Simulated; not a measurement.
**Run report: Hf₈SO₁₅, geometry relaxation (part 1 of 3)**

System: Hf₈SO₁₅ (defect cell, 24 atoms in the cell).
Method: DFT PBE, scalar-relativistic, plane waves, PAW, no spin polarisation.

The structure derives from a Materials Project entry. It belongs to a series of runs on one base structure; here: S_O, charge +0, atoms relaxed at the host's cell.

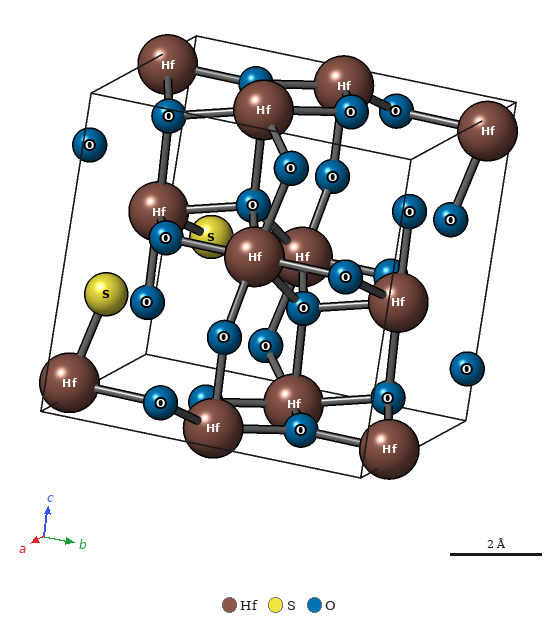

Fig. 1: The input geometry (ball-and-stick view of the cell of the calculation, seen slightly off an axis).

**The input**
```yaml
crystal:
  lattice:
    - [4.2677985334, 0.0, 5.2715318497]
    - [-5.1609175396, 5.2121208449, 0.0053571393]
    - [-5.1609175396, -5.2121208449, 0.0053571393]
  atoms:
    - { symbol: Hf, position: [0.7083732276, 0.9448498408, 0.4877885583] }
    - { symbol: Hf, position: [0.7083732276, 0.4448498408, 0.9877885583] }
    - { symbol: Hf, position: [0.7916267724, 0.0122114417, 0.0551501592] }
    - { symbol: Hf, position: [0.7916267724, 0.5122114417, 0.5551501592] }
    - { symbol: Hf, position: [0.2916267724, 0.5551501592, 0.0122114417] }
    - { symbol: Hf, position: [0.2916267724, 0.0551501592, 0.5122114417] }
    - { symbol: Hf, position: [0.2083732276, 0.4877885583, 0.4448498408] }
    - { symbol: Hf, position: [0.2083732276, 0.9877885583, 0.9448498408] }
    - { symbol: S, position: [0.9766481039, 0.1351254423, 0.3923389989] }
    - { symbol: O, position: [0.9766481039, 0.6351254423, 0.8923389989] }
    - { symbol: O, position: [0.5233518961, 0.6076610011, 0.3648745577] }
    - { symbol: O, position: [0.5233518961, 0.1076610011, 0.8648745577] }
    - { symbol: O, position: [0.0233518961, 0.3648745577, 0.1076610011] }
    - { symbol: O, position: [0.0233518961, 0.8648745577, 0.6076610011] }
    - { symbol: O, position: [0.4766481039, 0.8923389989, 0.1351254423] }
    - { symbol: O, position: [0.4766481039, 0.3923389989, 0.6351254423] }
    - { symbol: O, position: [0.3484185087, 0.804973257, 0.4763254661] }
    - { symbol: O, position: [0.3484185087, 0.304973257, 0.9763254661] }
    - { symbol: O, position: [0.1515814913, 0.5236745339, 0.695026743] }
    - { symbol: O, position: [0.1515814913, 0.0236745339, 0.195026743] }
    - { symbol: O, position: [0.6515814913, 0.695026743, 0.0236745339] }
    - { symbol: O, position: [0.6515814913, 0.195026743, 0.5236745339] }
    - { symbol: O, position: [0.8484185087, 0.9763254661, 0.804973257] }
    - { symbol: O, position: [0.8484185087, 0.4763254661, 0.304973257] }
  host:
    lattice:
      - [5.1609175396, 0.0, -0.0053571393]
      - [0.0, 5.2121208449, 0.0]
      - [-0.8931190063, 0.0, 5.2768889889]
    atoms:
      - { symbol: Hf, position: [0.2757348285, 0.4570612825, 0.7083732276] }
      - { symbol: Hf, position: [0.7242651715, 0.9570612825, 0.7916267724] }
      - { symbol: Hf, position: [0.7242651715, 0.5429387175, 0.2916267724] }
      - { symbol: Hf, position: [0.2757348285, 0.0429387175, 0.2083732276] }
      - { symbol: O, position: [0.4491836627, 0.7427864434, 0.9766481039] }
      - { symbol: O, position: [0.5508163373, 0.2427864434, 0.5233518961] }
      - { symbol: O, position: [0.5508163373, 0.2572135566, 0.0233518961] }
      - { symbol: O, position: [0.4491836627, 0.7572135566, 0.4766481039] }
      - { symbol: O, position: [0.0671197856, 0.3286477909, 0.3484185087] }
      - { symbol: O, position: [0.9328802144, 0.8286477909, 0.1515814913] }
      - { symbol: O, position: [0.9328802144, 0.6713522091, 0.6515814913] }
      - { symbol: O, position: [0.0671197856, 0.1713522091, 0.8484185087] }
basis:
  ecutwfc: 420
  xc_grid: 2
kpoints:
  mp_grid: { grid: [2, 2, 2], shift: [0.5, 0.5, 0.5] }
hamiltonian:
  xc: pbe
scf:
  occupations: { method: gaussian, width: 0.02 }
output:
  forces: true
  stress: false
  eigenvalues: true
  charged_corrections: { defect_position: [0.9766481, 0.13512544, 0.392339] }
relax:
  adjacent_minimum: "off"
  f_tol: 0.03
  max_steps: 40
```

Launch command:
```bash
dft run input.yaml --threads 8 --pin off --max-ram 16384MiB --backend cpu --events-out ev --progress --plain --runs-dir out
```

**Log**
```
Engine: dft, aarch64-unknown-linux-gnu
Pseudopotentials: kind: paw
Pseudopotential: Hf, paw, valence charge 26, recommended cutoff 420 eV (normal), Hf.paw
Pseudopotential: S, paw, valence charge 6, recommended cutoff 420 eV (normal), S.paw
Pseudopotential: O, paw, valence charge 6, recommended cutoff 420 eV (normal), O.paw
Functional definition: PBE
  parameter kappa = 0.804
  parameter beta = 0.06672455060314922
  exchange = pbe_x(kappa = kappa, mu = beta*pi^2/3)
  correlation = pbe_c(beta = beta)
Crystal: 24 atoms, lattice volume = 283.840 Å³
Basis set: ecut = 420 eV, 5549 PW (Γ), exchange–correlation on 96×100×100 points (8 copies of the dense FFT grid, shifted against one another)
Bands: 183, of which v1, the nominal top of the filled ones, is band 152 counted from 1 (151 counted from 0)
Symmetry: 1 space group operations
Space group: P1 (ITA 1), of the structure as read, at distance tolerance 6.6e-5 Å
k-points: 4 of 8 (time reversal used)
Non-local potential: Hf, projectors of the file, l = 0: 3, l = 1: 2, l = 2: 2, l = 3: 3
Non-local potential: S, projectors of the file, l = 0: 2, l = 1: 2, l = 2: 2
Non-local potential: O, projectors of the file, l = 0: 2, l = 1: 2, l = 2: 1
PAW form: soft (Blöchl's): semilocal exchange-correlation on the pseudo side does not see the compensation charge
PAW one-centre angular grid: Hf, 590 points (default); XC on 64 Gauss nodes
PAW one-centre angular grid: S, 110 points (default); XC on 64 Gauss nodes
PAW one-centre angular grid: O, 110 points (default); XC on 64 Gauss nodes
Initial density: superposition of atomic densities (neutral atoms: chi_scale 0, normalization atom), corrected by the library's trained network
Initial wavefunctions: pseudopotential atomic-orbital guess
Functional: x = pbe(κ = 0.804, μ = 0.2195149727645171), c = pbe(β = 0.06672455060314922)
SCF iter   1: F=—  HF=-135222.768651 eV  |F-HF|=—  |Δ(HF+E_count)|=         —  Δρ=3.78e-3  dr2=2.47e-2  ethr=1.77e-3  ⟨swp⟩=6.0  Hψ=2392  notcnv=0  defer=34
preconditioner: auto → Resta (q_TF=auto, 2.760 Å⁻¹)  ε∞=5.4  [insulator: Δε(μ)=3.898 eV  Ē_g=17.870 eV  σ=0.020 eV  W_gap=1.00  n_scr=104 (ndim 8)  ℏωp=37.4 eV  f_vac=0.075  D(μ)=0.00/eV (n_scr^D=0)  ε∞_Penn≈5.4]
SCF iter   2: F=—  HF=-135222.764714 eV  |F-HF|=—  |Δ(HF+E_count)|=   3.94e-3  Δρ=1.95e-3  dr2=5.22e-3  ethr=8.13e-6  ⟨swp⟩=2.0  Hψ=1444  notcnv=0  defer=100
SCF iter   3: F=—  HF=-135222.766203 eV  |F-HF|=—  |Δ(HF+E_count)|=   1.49e-3  Δρ=7.08e-4  dr2=1.33e-3  ethr=1.72e-6  ⟨swp⟩=2.0  Hψ=1128  notcnv=0  defer=100
SCF iter   4: F=—  HF=-135222.766364 eV  |F-HF|=—  |Δ(HF+E_count)|=   1.61e-4  Δρ=1.82e-4  dr2=9.58e-5  ethr=4.39e-7  ⟨swp⟩=2.0  Hψ=1224  notcnv=0  defer=100
iter 5 did not close the SCF: its close was put off for the readings that it lacked (scf_convergence_deferred on its scf_iter line)
SCF iter   5: F=-135222.766373 eV  HF=-135222.766389 eV  |F-HF|=1.64e-5  |Δ(HF+E_count)|=   2.51e-5  Δρ=6.96e-5  dr2=1.64e-5  ethr=3.15e-8  ⟨swp⟩=2.0  Hψ=1053  notcnv=0  defer=100
SCF iter   6: F=-135222.766385 eV  HF=-135222.766387 eV  |F-HF|=1.78e-6  |Δ(HF+E_count)|=   2.31e-6  Δρ=2.97e-5  dr2=2.69e-6  ethr=5.38e-9  ⟨swp⟩=8.2  Hψ=3751  notcnv=0
SCF 1 converged in 6 iterations: F = -135222.766385 eV  dr2 = 2.69e-6
  greatest PAW one-centre occupation: 0.999 electrons in one spin orbital (limit 2), on the Hf atom at site 7 (counted from 0), in its partial waves of l = 0
relax step   1: F+E_penalty+E_count = -135222.76638532 eV  Δ(F+E_penalty+E_count) = +0.000e0 eV  max|allowed force component| = 5.498e0 eV/Å  Δτ_max = 0.0000 Å  (6 SCF iters, dr2 threshold 2.25e-5 eV, accepted)
Initial density: handed on by an earlier stage of this run
Initial wavefunctions: those handed on with the density
iter 1 solved again at ethr=3.91e-4 eV; its pass at ethr=3.10e-3 eV (dr2=1.19e0 eV) is discarded
SCF iter   1: F=—  HF=-135224.791993 eV  |F-HF|=—  |Δ(HF+E_count)|=         —  Δρ=2.31e-2  dr2=1.21e0  ethr=3.91e-4  ⟨swp⟩=1.0  Hψ=2572  notcnv=0  defer=100
preconditioner: auto → Resta (q_TF=auto, 2.760 Å⁻¹)  ε∞=5.3  [insulator: Δε(μ)=3.375 eV  Ē_g=17.943 eV  σ=0.020 eV  W_gap=1.00  n_scr=104 (ndim 8)  ℏωp=37.4 eV  f_vac=0.074  D(μ)=0.00/eV (n_scr^D=0)  ε∞_Penn≈5.3]
SCF iter   2: F=—  HF=-135224.533213 eV  |F-HF|=—  |Δ(HF+E_count)|=   2.59e-1  Δρ=1.06e-2  dr2=1.98e-1  ethr=3.91e-4  ⟨swp⟩=3.0  Hψ=1256  notcnv=0  defer=100
SCF iter   3: F=—  HF=-135224.488489 eV  |F-HF|=—  |Δ(HF+E_count)|=   4.47e-2  Δρ=3.41e-3  dr2=1.97e-2  ethr=6.50e-5  ⟨swp⟩=3.0  Hψ=1339  notcnv=0  defer=96
SCF iter   4: F=—  HF=-135224.486143 eV  |F-HF|=—  |Δ(HF+E_count)|=   2.35e-3  Δρ=9.81e-4  dr2=2.24e-3  ethr=6.48e-6  ⟨swp⟩=2.0  Hψ=1144  notcnv=0  defer=96
SCF iter   5: F=—  HF=-135224.486501 eV  |F-HF|=—  |Δ(HF+E_count)|=   3.58e-4  Δρ=3.73e-4  dr2=4.29e-4  ethr=7.38e-7  ⟨swp⟩=2.0  Hψ=1216  notcnv=0  defer=96
SCF iter   6: F=—  HF=-135224.486489 eV  |F-HF|=—  |Δ(HF+E_count)|=   1.15e-5  Δρ=1.65e-4  dr2=9.17e-5  ethr=3.29e-8  ⟨swp⟩=10.2  Hψ=3825  notcnv=0
SCF iter   7: F=-135224.486504 eV  HF=-135224.486512 eV  |F-HF|=7.18e-6  |Δ(HF+E_count)|=   2.21e-5  Δρ=6.68e-5  dr2=1.44e-5  ethr=3.02e-8  ⟨swp⟩=6.0  Hψ=2758  notcnv=0
SCF 2 converged in 7 iterations: F = -135224.486504 eV  dr2 = 1.44e-5
  greatest PAW one-centre occupation: 0.999 electrons in one spin orbital (limit 2), on the Hf atom at site 1 (counted from 0), in its partial waves of l = 0
relax step   2: F+E_penalty+E_count = -135224.48650433 eV  Δ(F+E_penalty+E_count) = -1.720e0 eV  max|allowed force component| = 1.060e0 eV/Å  Δτ_max = 0.1952 Å  (7 SCF iters, dr2 threshold 1.00e-4 eV, accepted)
SCF iter   1: F=—  HF=-135224.742171 eV  |F-HF|=—  |Δ(HF+E_count)|=         —  Δρ=7.58e-3  dr2=8.62e-2  ethr=1.15e-3  ⟨swp⟩=4.0  Hψ=1228  notcnv=0  defer=99
preconditioner: auto → Resta (q_TF=auto, 2.760 Å⁻¹)  ε∞=5.4  [insulator: Δε(μ)=3.754 eV  Ē_g=17.919 eV  σ=0.020 eV  W_gap=1.00  n_scr=104 (ndim 8)  ℏωp=37.4 eV  f_vac=0.074  D(μ)=0.00/eV (n_scr^D=0)  ε∞_Penn≈5.4]
SCF iter   2: F=—  HF=-135224.726799 eV  |F-HF|=—  |Δ(HF+E_count)|=   1.54e-2  Δρ=3.71e-3  dr2=1.63e-2  ethr=2.84e-5  ⟨swp⟩=2.0  Hψ=1176  notcnv=0  defer=99
SCF iter   3: F=—  HF=-135224.724758 eV  |F-HF|=—  |Δ(HF+E_count)|=   2.04e-3  Δρ=1.12e-3  dr2=2.06e-3  ethr=5.35e-6  ⟨swp⟩=2.0  Hψ=1234  notcnv=0  defer=99
SCF iter   4: F=—  HF=-135224.724567 eV  |F-HF|=—  |Δ(HF+E_count)|=   1.92e-4  Δρ=3.10e-4  dr2=2.01e-4  ethr=6.77e-7  ⟨swp⟩=2.0  Hψ=1113  notcnv=0  defer=99
SCF iter   5: F=-135224.724581 eV  HF=-135224.724605 eV  |F-HF|=2.37e-5  |Δ(HF+E_count)|=   3.79e-5  Δρ=8.39e-5  dr2=2.18e-5  ethr=2.31e-8  ⟨swp⟩=10.0  Hψ=3719  notcnv=0
SCF 3 converged in 5 iterations: F = -135224.724581 eV  dr2 = 2.18e-5
relax step   3: F+E_penalty+E_count = -135224.72458078 eV  Δ(F+E_penalty+E_count) = -2.381e-1 eV  max|allowed force component| = 4.492e-1 eV/Å  Δτ_max = 0.0740 Å  (5 SCF iters, dr2 threshold 7.03e-5 eV, accepted)
SCF iter   1: F=—  HF=-135224.771901 eV  |F-HF|=—  |Δ(HF+E_count)|=         —  Δρ=1.26e-2  dr2=2.50e-1  ethr=8.55e-4  ⟨swp⟩=3.8  Hψ=1625  notcnv=0  defer=95
preconditioner: auto → Resta (q_TF=auto, 2.760 Å⁻¹)  ε∞=5.4  [insulator: Δε(μ)=3.713 eV  Ē_g=17.918 eV  σ=0.020 eV  W_gap=1.00  n_scr=104 (ndim 8)  ℏωp=37.4 eV  f_vac=0.073  D(μ)=0.00/eV (n_scr^D=0)  ε∞_Penn≈5.4]
SCF iter   2: F=—  HF=-135224.725152 eV  |F-HF|=—  |Δ(HF+E_count)|=   4.67e-2  Δρ=6.62e-3  dr2=6.40e-2  ethr=8.23e-5  ⟨swp⟩=2.0  Hψ=869  notcnv=0  defer=99
SCF iter   3: F=—  HF=-135224.715637 eV  |F-HF|=—  |Δ(HF+E_count)|=   9.51e-3  Δρ=1.57e-3  dr2=5.09e-3  ethr=2.10e-5  ⟨swp⟩=3.0  Hψ=1257  notcnv=0  defer=99
SCF iter   4: F=—  HF=-135224.714129 eV  |F-HF|=—  |Δ(HF+E_count)|=   1.51e-3  Δρ=5.45e-4  dr2=6.98e-4  ethr=1.68e-6  ⟨swp⟩=2.0  Hψ=1301  notcnv=0  defer=99
SCF iter   5: F=—  HF=-135224.714138 eV  |F-HF|=—  |Δ(HF+E_count)|=   9.28e-6  Δρ=2.01e-4  dr2=1.02e-4  ethr=2.29e-7  ⟨swp⟩=2.0  Hψ=1251  notcnv=0  defer=99
SCF iter   6: F=—  HF=-135224.714147 eV  |F-HF|=—  |Δ(HF+E_count)|=   8.81e-6  Δρ=8.04e-5  dr2=1.60e-5  ethr=3.34e-8  ⟨swp⟩=2.0  Hψ=1213  notcnv=0  defer=99
SCF iter   7: F=-135224.714151 eV  HF=-135224.714150 eV  |F-HF|=1.08e-6  |Δ(HF+E_count)|=   3.48e-6  Δρ=2.56e-5  dr2=2.06e-6  ethr=4.15e-9  ⟨swp⟩=10.2  Hψ=3375  notcnv=0
SCF 4 converged in 7 iterations: F = -135224.714151 eV  dr2 = 2.06e-6
  greatest PAW one-centre occupation: 0.999 electrons in one spin orbital (limit 2), on the Hf atom at site 3 (counted from 0), in its partial waves of l = 0
relax step   4: F+E_penalty+E_count = -135224.71415116 eV  Δ(F+E_penalty+E_count) = +1.043e-2 eV  max|allowed force component| = 6.150e-1 eV/Å  Δτ_max = 0.1804 Å  (7 SCF iters, dr2 threshold 1.26e-5 eV, rejected (line search))
SCF iter   1: F=—  HF=-135224.808732 eV  |F-HF|=—  |Δ(HF+E_count)|=         —  Δρ=8.83e-3  dr2=1.19e-1  ethr=4.29e-4  ⟨swp⟩=5.0  Hψ=1577  notcnv=0  defer=101
preconditioner: auto → Resta (q_TF=auto, 2.760 Å⁻¹)  ε∞=5.4  [insulator: Δε(μ)=3.733 eV  Ē_g=17.932 eV  σ=0.020 eV  W_gap=1.00  n_scr=104 (ndim 8)  ℏωp=37.4 eV  f_vac=0.073  D(μ)=0.00/eV (n_scr^D=0)  ε∞_Penn≈5.4]
SCF iter   2: F=—  HF=-135224.788388 eV  |F-HF|=—  |Δ(HF+E_count)|=   2.03e-2  Δρ=4.69e-3  dr2=3.09e-2  ethr=3.93e-5  ⟨swp⟩=2.0  Hψ=867  notcnv=0  defer=101
SCF iter   3: F=—  HF=-135224.784512 eV  |F-HF|=—  |Δ(HF+E_count)|=   3.88e-3  Δρ=8.77e-4  dr2=1.58e-3  ethr=1.02e-5  ⟨swp⟩=3.0  Hψ=1240  notcnv=0  defer=101
SCF iter   4: F=—  HF=-135224.783758 eV  |F-HF|=—  |Δ(HF+E_count)|=   7.54e-4  Δρ=3.74e-4  dr2=3.39e-4  ethr=5.20e-7  ⟨swp⟩=2.2  Hψ=1228  notcnv=0  defer=101
SCF iter   5: F=—  HF=-135224.783745 eV  |F-HF|=—  |Δ(HF+E_count)|=   1.29e-5  Δρ=1.46e-4  dr2=5.29e-5  ethr=1.12e-7  ⟨swp⟩=2.0  Hψ=1197  notcnv=0  defer=101
SCF iter   6: F=—  HF=-135224.783715 eV  |F-HF|=—  |Δ(HF+E_count)|=   3.06e-5  Δρ=5.91e-5  dr2=8.55e-6  ethr=1.74e-8  ⟨swp⟩=2.0  Hψ=1163  notcnv=0  defer=101
SCF iter   7: F=—  HF=-135224.783716 eV  |F-HF|=—  |Δ(HF+E_count)|=   1.34e-6  Δρ=1.61e-5  dr2=8.33e-7  ethr=2.81e-9  ⟨swp⟩=2.0  Hψ=1280  notcnv=0  defer=101
SCF iter   8: F=—  HF=-135224.783717 eV  |F-HF|=—  |Δ(HF+E_count)|=   7.48e-7  Δρ=6.76e-6  dr2=1.30e-7  ethr=2.74e-10  ⟨swp⟩=2.0  Hψ=1231  notcnv=0  defer=101
SCF iter   9: F=-135224.783717 eV  HF=-135224.783717 eV  |F-HF|=8.21e-9  |Δ(HF+E_count)|=   1.69e-9  Δρ=2.89e-6  dr2=2.09e-8  ethr=3.29e-11  ⟨swp⟩=12.0  Hψ=3579  notcnv=0
SCF 5 converged in 9 iterations: F = -135224.783717 eV  dr2 = 2.09e-8
relax step   5: F+E_penalty+E_count = -135224.78371679 eV  Δ(F+E_penalty+E_count) = -5.914e-2 eV  max|allowed force component| = 5.880e-2 eV/Å  Δτ_max = 0.0666 Å  (9 SCF iters, accepted)
```

Timing: the PBE relaxation behind this (24 atoms in its input) took 33 s (wall time) on 8 threads of Arm Neoverse V1, with a peak memory of 1.2 GiB. The machine was shared, and the program was a development build.
